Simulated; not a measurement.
# BeTe: band edges against volume, part 3 of 4

Wanted: the band edges of BeTe over a range of volumes. The cell was relaxed beforehand at this level; its volume lies 6.0 % under that of the starting entry.

DFT LDA, scalar-relativistic, plane waves, PAW.

So far. Step 7 (Band mesh and path, band mesh 12×12×6, V/V0 1.03): The path shows an indirect gap of 2.15 eV (valence top at Γ, conduction bottom at M). The least direct gap is 2.78 eV. Step 8 (Effective masses, V/V0 1.03): At V/V0 = 1.03 the gap is 2.15 eV, from Γ to M, against 2.20 eV (Γ to M) at 1.06.

## (10) Band mesh and path, band mesh 12×12×8, V/V0 0.97

The input, input.yaml:

```yaml
crystal:
  lattice:
    - [3.8711485474, 0.0, 0.0]
    - [-1.9355742737, 3.3525129839, 0.0]
    - [0.0, 0.0, 6.4007717611]
  atoms:
    - { symbol: Be, position: [0.6666666667, 0.3333333333, 0.5009420073] }
    - { symbol: Be, position: [0.3333333333, 0.6666666667, 0.0009420073] }
    - { symbol: Te, position: [0.6666666667, 0.3333333333, 0.8740589927] }
    - { symbol: Te, position: [0.3333333333, 0.6666666667, 0.3740589927] }
kpoints:
  mp_grid: { grid: [9, 9, 4] }
  band_path:
    path:
      - [[0.0, 0.0, 0.0], [0.5, 0.0, 0.0], [0.33333333, 0.33333333, 0.0], [0.0, 0.0, 0.0], [0.0, 0.0, 0.5], [0.5, 0.0, 0.5], [0.33333333, 0.33333333, 0.5], [0.0, 0.0, 0.5]]
      - [[0.5, 0.0, 0.5], [0.5, 0.0, 0.0]]
      - [[0.33333333, 0.33333333, 0.5], [0.33333333, 0.33333333, 0.0]]
    npoints: 8
hamiltonian:
  xc: lda
scf:
  occupations: { method: gaussian, width: 0.01 }
  n_extra_bands: 10
output:
  eigenvalues: true
  boltztrap: { nscf_kmesh: [12, 12, 8] }
checkpoint:
  read: start.run
  write: ck
  compress: false
  write_wavefunctions: false
  write_every: 100000
```

Launch:

```console
> dft run input.yaml --threads 4 --pin off --max-ram 8192MiB --backend cpu --events-out ev --progress --plain --runs-dir out
```

Numbers of over 12 decimals in the logs are rounded to 6 here.

Log:

```text
[...]
Crystal: 4 atoms, lattice volume = 83.070 Å³
Basis set: ecut = 420 eV, 1653 PW (Γ)
Bands: 28, of which v1, the nominal top of the filled ones, is band 18 counted from 1 (17 counted from 0)
Symmetry: 12 space group operations
[...]
k-points: 36 of 324 (time reversal used)
[...]
--- Band table (eV; the first three rows and the last of 36) ---
  k-point 0: bands = [... 14 lower, 6.9021, 8.0338, 8.2760, 8.2760, 11.1951, 11.5497, 11.5497, 11.7573, ... 6 higher]
  k-point 1: bands = [... 14 lower, 7.0577, 7.0577, 8.0071, 8.0071, 11.3054, 11.8198, 11.8198, 11.9670, ... 6 higher]
  k-point 2: bands = [... 14 lower, 7.4811, 7.4811, 7.4811, 7.4811, 11.6122, 11.6122, 12.4599, 12.4599, ... 6 higher]
  k-point 35: bands = [... 14 lower, 3.9171, 3.9171, 6.3471, 6.3471, 11.5477, 11.5477, 12.9359, 12.9359, ... 6 higher]
[key lines of the parts left out:]
SCF converged after 3 iterations
Free energy (F): -13832.270625 eV
Fermi energy:    9.244458 eV
```

It took 13 s on 4 threads of Arm Neoverse N1, shared host; peak memory 0.39 GiB.

Electronic bands along the path, in eV, zero at the Fermi level of the run; v1 is the highest filled band, c1 the lowest empty one:

| point | v4 | v3 | v2 | v1 | c1 | c2 | c3 | c4 |
| --- | --- | --- | --- | --- | --- | --- | --- | --- |
| Γ | -2.34 | -1.21 | -0.97 | -0.97 | 1.95 | 2.31 | 2.31 | 2.51 |
| M | -5.18 | -3.96 | -3.66 | -2.33 | 1.07 | 2.82 | 3.24 | 3.49 |
| K | -5.65 | -4.30 | -4.30 | -4.23 | 0.97 | 5.18 | 5.18 | 5.77 |
| Γ | -2.34 | -1.21 | -0.97 | -0.97 | 1.95 | 2.31 | 2.31 | 2.51 |
| A | -1.76 | -1.76 | -1.76 | -1.76 | 2.37 | 2.37 | 3.21 | 3.21 |
| L | -3.30 | -3.30 | -3.29 | -3.29 | 1.39 | 1.39 | 2.38 | 2.38 |
| H | -5.33 | -5.33 | -2.90 | -2.90 | 2.30 | 2.30 | 3.69 | 3.69 |
| A | -1.76 | -1.76 | -1.76 | -1.76 | 2.37 | 2.37 | 3.21 | 3.21 |
| jump to L | -3.30 | -3.30 | -3.29 | -3.29 | 1.39 | 1.39 | 2.38 | 2.38 |
| M | -5.18 | -3.96 | -3.66 | -2.33 | 1.07 | 2.82 | 3.24 | 3.49 |
| jump to H | -5.33 | -5.33 | -2.90 | -2.90 | 2.30 | 2.30 | 3.69 | 3.69 |
| K | -5.65 | -4.30 | -4.30 | -4.23 | 0.97 | 5.18 | 5.18 | 5.77 |

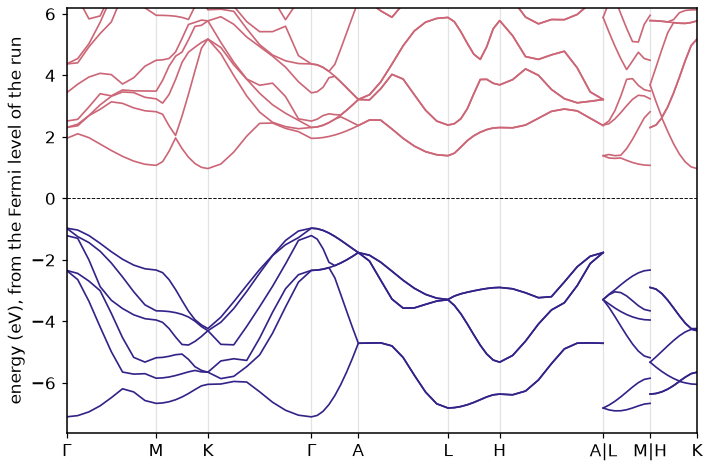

Electronic bands along the path; lines of filled and empty bands in two colours.

The path shows an indirect gap of 1.94 eV (valence top at Γ, conduction bottom at K). The least direct gap is 2.92 eV.

## (11) Curvature at the band edges, V/V0 0.97

input.yaml, the sections that differ from step 10:

```yaml
kpoints:
  mp_grid: { grid: [9, 9, 4] }
output:
  eigenvalues: true
  eigenstates:
    kpoints:
      - [0.333333333, 0.333333333, 0.0]
      - [0.338262233, 0.330868884, 0.0]
      - [0.333333333, 0.337601885, 0.0]
      - [0.333333333, 0.333333333, 0.008149716]
      - [0.336818592, 0.334609026, 0.0]
      - [0.336818592, 0.328572382, 0.0]
      - [0.336818592, 0.331590704, 0.005762719]
      - [0.336818592, 0.331590704, -0.005762719]
      [... 204 more points cut here ...]
# crystal, hamiltonian, scf, checkpoint: as in step 10
```

Log:

```text
[...]
Crystal: 4 atoms, lattice volume = 83.070 Å³
Basis set: ecut = 420 eV, 1653 PW (Γ)
Bands: 28, of which v1, the nominal top of the filled ones, is band 18 counted from 1 (17 counted from 0)
Symmetry: 12 space group operations
[...]
k-points: 36 of 324 (time reversal used)
[...]
--- Band table (eV; the first three rows and the last of 36) ---
  k-point 0: bands = [... 14 lower, 6.9021, 8.0338, 8.2760, 8.2760, 11.1951, 11.5497, 11.5497, 11.7573, ... 6 higher]
  k-point 1: bands = [... 14 lower, 7.0577, 7.0577, 8.0071, 8.0071, 11.3054, 11.8198, 11.8198, 11.9670, ... 6 higher]
  k-point 2: bands = [... 14 lower, 7.4811, 7.4811, 7.4811, 7.4811, 11.6122, 11.6122, 12.4599, 12.4599, ... 6 higher]
  k-point 35: bands = [... 14 lower, 3.9171, 3.9171, 6.3471, 6.3471, 11.5477, 11.5477, 12.9359, 12.9359, ... 6 higher]
[key lines of the parts left out:]
SCF converged after 3 iterations
Free energy (F): -13832.270625 eV
Fermi energy:    9.244458 eV
```

The job ended after 19 s (4 threads; peak memory 0.48 GiB).

Principal masses from central differences at 0.008 and 0.03 1/Å; none where several bands meet, where no mass tensor could be fitted or where the gap at the point is too small for a parabola. Band extrema:

| band | point | k1 | k2 | k3 | valleys in the zone | degeneracy | E - E_VBM (eV) | direct gap there (eV) | m1 (m_e) | m2 (m_e) | m3 (m_e) | DOS mass of one valley (m_e) | conductivity mass (m_e) | non-parabolicity (1/eV) |
| --- | --- | --- | --- | --- | --- | --- | --- | --- | --- | --- | --- | --- | --- | --- |
| conduction | K | 0.3333 | 0.3333 | 0 | 2 | 1 | 1.937 | 5.201 | 0.261 | 0.44 | 0.44 | 0.37 | 0.358 | - |
| conduction | M | 0 | -0.5 | 0 | 3 | 1 | 2.041 | 3.404 | 0.141 | 1.34 | 1.44 | 0.65 | 0.353 | - |
| conduction | Γ | 0 | 0 | 0 | 1 | 1 | 2.919 | 2.919 | 0.197 | 0.197 | 2.05 | 0.43 | 0.282 | - |
| valence | Γ | 0 | 0 | 0 | 1 | 2 | 0 | 2.919 | - | - | - | - | - | - |

At V/V0 = 0.97 the gap is 1.94 eV, from Γ to K, against 2.15 eV (Γ to M) at 1.03.

## (12) Another volume, V/V0 0.94

The next volume of the series.

The cell differs from the one that the last finished run ended in (a 3.871 → 3.832 Å, b 3.871 → 3.832 Å, c 6.401 → 6.331 Å).

The input, input.yaml:

```yaml
crystal:
  lattice:
    - [3.831641512, 0.0, 0.0]
    - [-1.915820756, 3.3182988876, 0.0]
    - [0.0, 0.0, 6.3313802158]
  atoms:
    - { symbol: Be, position: [0.6666666667, 0.3333333333, 0.5008167207] }
    - { symbol: Be, position: [0.3333333333, 0.6666666667, 0.0008167207] }
    - { symbol: Te, position: [0.6666666667, 0.3333333333, 0.8741842793] }
    - { symbol: Te, position: [0.3333333333, 0.6666666667, 0.3741842793] }
kpoints:
  mp_grid: { grid: [9, 9, 4] }
hamiltonian:
  xc: lda
scf:
  occupations: { method: gaussian, width: 0.02 }
output:
  forces: true
  stress: true
  eigenvalues: true
relax:
  adjacent_minimum: "off"
  f_tol: 0.001
  max_steps: 60
  cell: { stress_tol: 0.02, fix: [volume] }
```

Log:

```text
[...]
Crystal: 4 atoms, lattice volume = 80.501 Å³
Basis set: ecut = 420 eV, 1581 PW (Γ)
Bands: 22, of which v1, the nominal top of the filled ones, is band 18 counted from 1 (17 counted from 0)
Symmetry: 12 space group operations
[...]
k-points: 36 of 324 (time reversal used)
[...]
--- Relaxed structure (5 steps of the walk, 4 accepted, 1 SCFs on fresh bases) ---
[...]
cell:  # Å, volume = 80.5005 Å³
    - [3.829783, 0.0, 0]
    - [-1.914892, 3.316690, 0]
    - [0, 0.0, 6.337525]
  atoms:
    - { symbol: Be, position: [0.666667, 0.333333, 0.501066] }
    - { symbol: Be, position: [0.333333, 0.666667, 0.00106637] }
    - { symbol: Te, position: [0.666667, 0.333333, 0.873935] }
    - { symbol: Te, position: [0.333333, 0.666667, 0.373935] }
[key lines of the parts left out:]
SCF converged after 4 iterations
Free energy (F): -13832.218971 eV
Fermi energy:    9.648006 eV
P = ⅓ Tr σ = 4.4466 GPa (44.466 kbar)
```

Run time: 18 s. Hardware: 4 threads; peak memory 0.36 GiB; 66 s of CPU time.

Little changed from the start: no atom moved by 0.005 Å and no cell edge by 0.1 %.

## (13) Bands over the whole zone, band mesh 12×12×8, V/V0 0.94

The input, input.yaml:

```yaml
crystal:
  lattice:
    - [3.8297834233, 0.0, 0.0]
    - [-1.9148917116, 3.3166897355, 0.0]
    - [0.0, 0.0, 6.3375252736]
  atoms:
    - { symbol: Be, position: [0.6666666667, 0.3333333333, 0.5010663704] }
    - { symbol: Be, position: [0.3333333333, 0.6666666667, 0.0010663704] }
    - { symbol: Te, position: [0.6666666667, 0.3333333333, 0.8739346296] }
    - { symbol: Te, position: [0.3333333333, 0.6666666667, 0.3739346296] }
kpoints:
  mp_grid: { grid: [9, 9, 4] }
  band_path:
    path:
      - [[0.0, 0.0, 0.0], [0.5, 0.0, 0.0], [0.33333333, 0.33333333, 0.0], [0.0, 0.0, 0.0], [0.0, 0.0, 0.5], [0.5, 0.0, 0.5], [0.33333333, 0.33333333, 0.5], [0.0, 0.0, 0.5]]
      - [[0.5, 0.0, 0.5], [0.5, 0.0, 0.0]]
      - [[0.33333333, 0.33333333, 0.5], [0.33333333, 0.33333333, 0.0]]
    npoints: 8
hamiltonian:
  xc: lda
scf:
  occupations: { method: gaussian, width: 0.01 }
  n_extra_bands: 10
output:
  eigenvalues: true
  boltztrap: { nscf_kmesh: [12, 12, 8] }
checkpoint:
  read: start.run
  write: ck
  compress: false
  write_wavefunctions: false
  write_every: 100000
```

Log:

```text
[...]
Crystal: 4 atoms, lattice volume = 80.501 Å³
Basis set: ecut = 420 eV, 1581 PW (Γ)
Bands: 28, of which v1, the nominal top of the filled ones, is band 18 counted from 1 (17 counted from 0)
Symmetry: 12 space group operations
[...]
k-points: 36 of 324 (time reversal used)
[...]
--- Band table (eV; the first three rows and the last of 36) ---
  k-point 0: bands = [... 14 lower, 7.3079, 8.4795, 8.7483, 8.7483, 11.7451, 11.9710, 11.9710, 12.2087, ... 6 higher]
  k-point 1: bands = [... 14 lower, 7.4698, 7.4698, 8.4634, 8.4634, 11.8508, 12.2523, 12.2523, 12.4518, ... 6 higher]
  k-point 2: bands = [... 14 lower, 7.9113, 7.9113, 7.9113, 7.9113, 12.1418, 12.1418, 12.9131, 12.9131, ... 6 higher]
  k-point 35: bands = [... 14 lower, 4.1873, 4.1873, 6.7214, 6.7214, 12.0230, 12.0230, 13.3520, 13.3520, ... 6 higher]
[key lines of the parts left out:]
SCF converged after 3 iterations
Free energy (F): -13832.218971 eV
Fermi energy:    9.648005 eV
```

Run time: 13 s. Hardware: 4 threads; peak memory 0.38 GiB.

## (14) Effective masses, V/V0 0.94

input.yaml, the sections that differ from step 13:

```yaml
kpoints:
  mp_grid: { grid: [9, 9, 4] }
output:
  eigenvalues: true
  eigenstates:
    kpoints:
      - [0.333333333, 0.333333333, 0.0]
      - [0.338209565, 0.330895217, 0.0]
      - [0.333333333, 0.337556274, 0.0]
      - [0.333333333, 0.333333333, 0.008069188]
      - [0.33678135, 0.334595395, 0.0]
      - [0.33678135, 0.328623255, 0.0]
      - [0.33678135, 0.331609325, 0.005705777]
      - [0.33678135, 0.331609325, -0.005705777]
      [... 151 more points cut here ...]
# crystal, hamiltonian, scf, checkpoint: as in step 13
```

Log:

```text
[...]
Crystal: 4 atoms, lattice volume = 80.501 Å³
Basis set: ecut = 420 eV, 1581 PW (Γ)
Bands: 28, of which v1, the nominal top of the filled ones, is band 18 counted from 1 (17 counted from 0)
Symmetry: 12 space group operations
[...]
k-points: 36 of 324 (time reversal used)
[...]
--- Band table (eV; the first three rows and the last of 36) ---
  k-point 0: bands = [... 14 lower, 7.3079, 8.4795, 8.7483, 8.7483, 11.7451, 11.9710, 11.9710, 12.2087, ... 6 higher]
  k-point 1: bands = [... 14 lower, 7.4698, 7.4698, 8.4634, 8.4634, 11.8508, 12.2523, 12.2523, 12.4518, ... 6 higher]
  k-point 2: bands = [... 14 lower, 7.9113, 7.9113, 7.9113, 7.9113, 12.1418, 12.1418, 12.9131, 12.9131, ... 6 higher]
  k-point 35: bands = [... 14 lower, 4.1873, 4.1873, 6.7214, 6.7214, 12.0230, 12.0230, 13.3520, 13.3520, ... 6 higher]
[key lines of the parts left out:]
SCF converged after 3 iterations
Free energy (F): -13832.218971 eV
Fermi energy:    9.648005 eV
```

Run time: 16 s. Hardware: 4 threads; peak memory 0.43 GiB; 60 s of CPU time.

Principal masses from central differences at 0.008 and 0.03 1/Å; none where several bands meet, where no mass tensor could be fitted or where the gap at the point is too small for a parabola. Band extrema:

| band | point | k1 | k2 | k3 | valleys in the zone | degeneracy | E - E_VBM (eV) | direct gap there (eV) | m1 (m_e) | m2 (m_e) | m3 (m_e) | DOS mass of one valley (m_e) | conductivity mass (m_e) | non-parabolicity (1/eV) |
| --- | --- | --- | --- | --- | --- | --- | --- | --- | --- | --- | --- | --- | --- | --- |
| conduction | K | 0.3333 | 0.3333 | 0 | 2 | 1 | 1.799 | 5.222 | 0.257 | 0.432 | 0.432 | 0.363 | 0.352 | - |
| conduction | M | 0 | -0.5 | 0 | 3 | 1 | 1.978 | 3.409 | 0.14 | 1.35 | 1.42 | 0.644 | 0.349 | - |
| valence | Γ | 0 | 0 | 0 | 1 | 2 | 0 | 2.997 | - | - | - | - | - | - |

At V/V0 = 0.94 the gap is 1.80 eV, from Γ to K, against 1.94 eV (Γ to K) at 0.97.

## (15) Another volume, V/V0 0.9

The next volume of the series.

The cell differs from the one that the last finished run ended in (a 3.830 → 3.777 Å, b 3.830 → 3.777 Å, c 6.338 → 6.240 Å).

The input, input.yaml:

```yaml
crystal:
  lattice:
    - [3.7765023131, 0.0, 0.0]
    - [-1.8882511566, 3.2705469406, 0.0]
    - [0.0, 0.0, 6.240268552]
  atoms:
    - { symbol: Be, position: [0.6666666667, 0.3333333333, 0.5008167207] }
    - { symbol: Be, position: [0.3333333333, 0.6666666667, 0.0008167207] }
    - { symbol: Te, position: [0.6666666667, 0.3333333333, 0.8741842793] }
    - { symbol: Te, position: [0.3333333333, 0.6666666667, 0.3741842793] }
kpoints:
  mp_grid: { grid: [9, 9, 4] }
hamiltonian:
  xc: lda
scf:
  occupations: { method: gaussian, width: 0.02 }
output:
  forces: true
  stress: true
  eigenvalues: true
relax:
  adjacent_minimum: "off"
  f_tol: 0.001
  max_steps: 60
  cell: { stress_tol: 0.02, fix: [volume] }
```

Log:

```text
[...]
Crystal: 4 atoms, lattice volume = 77.075 Å³
Basis set: ecut = 420 eV, 1521 PW (Γ)
Bands: 22, of which v1, the nominal top of the filled ones, is band 18 counted from 1 (17 counted from 0)
Symmetry: 12 space group operations
[...]
k-points: 36 of 324 (time reversal used)
[...]
cell:  # Å, volume = 77.0750 Å³
    - [3.773178, 2.88420789465874e-11, 0]
    - [-1.886589, 3.267668, 0]
    - [0, -1.01727858258139e-19, 6.251269]
  atoms:
    - { symbol: Be, position: [0.666667, 0.333333, 0.501266] }
    - { symbol: Be, position: [0.333333, 0.666667, 0.00126592] }
    - { symbol: Te, position: [0.666667, 0.333333, 0.873735] }
    - { symbol: Te, position: [0.333333, 0.666667, 0.373735] }
[key lines of the parts left out:]
SCF converged after 5 iterations
Free energy (F): -13832.084568 eV
Fermi energy:    10.227135 eV
P = ⅓ Tr σ = 8.2527 GPa (82.527 kbar)
```

Run time: 14 s. Hardware: 4 threads; peak memory 0.36 GiB.

## (16) Bands over the whole zone, band mesh 12×12×8, V/V0 0.9

The input, input.yaml:

```yaml
crystal:
  lattice:
    - [3.7731781308, 0.0, 0.0]
    - [-1.8865890654, 3.2676681142, 0.0]
    - [0.0, 0.0, 6.2512687897]
  atoms:
    - { symbol: Be, position: [0.6666666667, 0.3333333333, 0.5012659203] }
    - { symbol: Be, position: [0.3333333333, 0.6666666667, 0.0012659203] }
    - { symbol: Te, position: [0.6666666667, 0.3333333333, 0.8737350797] }
    - { symbol: Te, position: [0.3333333333, 0.6666666667, 0.3737350797] }
kpoints:
  mp_grid: { grid: [9, 9, 4] }
  band_path:
    path:
      - [[0.0, 0.0, 0.0], [0.5, 0.0, 0.0], [0.33333333, 0.33333333, 0.0], [0.0, 0.0, 0.0], [0.0, 0.0, 0.5], [0.5, 0.0, 0.5], [0.33333333, 0.33333333, 0.5], [0.0, 0.0, 0.5]]
      - [[0.5, 0.0, 0.5], [0.5, 0.0, 0.0]]
      - [[0.33333333, 0.33333333, 0.5], [0.33333333, 0.33333333, 0.0]]
    npoints: 8
hamiltonian:
  xc: lda
scf:
  occupations: { method: gaussian, width: 0.01 }
  n_extra_bands: 10
output:
  eigenvalues: true
  boltztrap: { nscf_kmesh: [12, 12, 8] }
checkpoint:
  read: start.run
  write: ck
  compress: false
  write_wavefunctions: false
  write_every: 100000
```

Log:

```text
[...]
Crystal: 4 atoms, lattice volume = 77.075 Å³
Basis set: ecut = 420 eV, 1521 PW (Γ)
Bands: 28, of which v1, the nominal top of the filled ones, is band 18 counted from 1 (17 counted from 0)
Symmetry: 12 space group operations
[...]
k-points: 36 of 324 (time reversal used)
[...]
--- Band table (eV; the first three rows and the last of 36) ---
  k-point 0: bands = [... 14 lower, 7.8917, 9.1184, 9.4295, 9.4295, 12.5355, 12.5734, 12.5734, 12.8415, ... 6 higher]
  k-point 1: bands = [... 14 lower, 8.0625, 8.0625, 9.1205, 9.1205, 12.6335, 12.8712, 12.8712, 13.1389, ... 6 higher]
  k-point 2: bands = [... 14 lower, 8.5301, 8.5301, 8.5301, 8.5301, 12.8982, 12.8982, 13.5619, 13.5619, ... 6 higher]
  k-point 35: bands = [... 14 lower, 4.5748, 4.5748, 7.2578, 7.2578, 12.7028, 12.7028, 13.9441, 13.9441, ... 6 higher]
[key lines of the parts left out:]
SCF converged after 3 iterations
Free energy (F): -13832.084568 eV
Fermi energy:    10.227135 eV
```

Wall time 12 s (4 threads); peak memory 0.38 GiB.

## (17) Effective masses, V/V0 0.9

input.yaml, the sections that differ from step 16:

```yaml
kpoints:
  mp_grid: { grid: [9, 9, 4] }
output:
  eigenvalues: true
  eigenstates:
    kpoints:
      - [0.333333333, 0.333333333, 0.0]
      - [0.338137493, 0.330931254, 0.0]
      - [0.333333333, 0.337493858, 0.0]
      - [0.333333333, 0.333333333, 0.007959363]
      - [0.336730387, 0.334576741, 0.0]
      - [0.336730387, 0.328692871, 0.0]
      - [0.336730387, 0.331634806, 0.005628119]
      - [0.336730387, 0.331634806, -0.005628119]
      [... 151 more points cut here ...]
# crystal, hamiltonian, scf, checkpoint: as in step 16
```

Log:

```text
[...]
Crystal: 4 atoms, lattice volume = 77.075 Å³
Basis set: ecut = 420 eV, 1521 PW (Γ)
Bands: 28, of which v1, the nominal top of the filled ones, is band 18 counted from 1 (17 counted from 0)
Symmetry: 12 space group operations
[...]
k-points: 36 of 324 (time reversal used)
[...]
--- Band table (eV; the first three rows and the last of 36) ---
  k-point 0: bands = [... 14 lower, 7.8917, 9.1184, 9.4295, 9.4295, 12.5355, 12.5734, 12.5734, 12.8415, ... 6 higher]
  k-point 1: bands = [... 14 lower, 8.0625, 8.0625, 9.1205, 9.1205, 12.6335, 12.8712, 12.8712, 13.1389, ... 6 higher]
  k-point 2: bands = [... 14 lower, 8.5301, 8.5301, 8.5301, 8.5301, 12.8982, 12.8982, 13.5619, 13.5619, ... 6 higher]
  k-point 35: bands = [... 14 lower, 4.5748, 4.5748, 7.2578, 7.2578, 12.7028, 12.7028, 13.9441, 13.9441, ... 6 higher]
[key lines of the parts left out:]
SCF converged after 3 iterations
Free energy (F): -13832.084568 eV
Fermi energy:    10.227135 eV
```

Wall time 14 s (4 threads); peak memory 0.42 GiB; 56 s of CPU time.

Principal masses from central differences at 0.008 and 0.03 1/Å; none where several bands meet, where no mass tensor could be fitted or where the gap at the point is too small for a parabola. Band extrema:

| band | point | k1 | k2 | k3 | valleys in the zone | degeneracy | E - E_VBM (eV) | direct gap there (eV) | m1 (m_e) | m2 (m_e) | m3 (m_e) | DOS mass of one valley (m_e) | conductivity mass (m_e) | non-parabolicity (1/eV) |
| --- | --- | --- | --- | --- | --- | --- | --- | --- | --- | --- | --- | --- | --- | --- |
| conduction | K | 0.3333 | 0.3333 | 0 | 2 | 1 | 1.595 | 5.248 | 0.252 | 0.421 | 0.421 | 0.355 | 0.344 | - |
| conduction | M | 0 | -0.5 | 0 | 3 | 1 | 1.883 | 3.414 | 0.138 | 1.37 | 1.39 | 0.639 | 0.344 | - |
| valence | Γ | 0 | 0 | 0 | 1 | 2 | 0 | 3.106 | - | - | - | - | - | - |

At V/V0 = 0.9 the gap is 1.60 eV, from Γ to K, against 1.80 eV (Γ to K) at 0.94.

(Part 3 of 4 ends here.)

[Launcher and loader lines and one remark on files are left out of these logs.]

[Logs are printed without paths, hosts, clocks, repeated set-up lines and the standing remarks that a program may print on its own settings, such as how far it seeks lower states.]

[Hosts, paths, dates, database ids (printed as entryN), source tags and the programs' standing remarks are cut or masked in the printed files.]
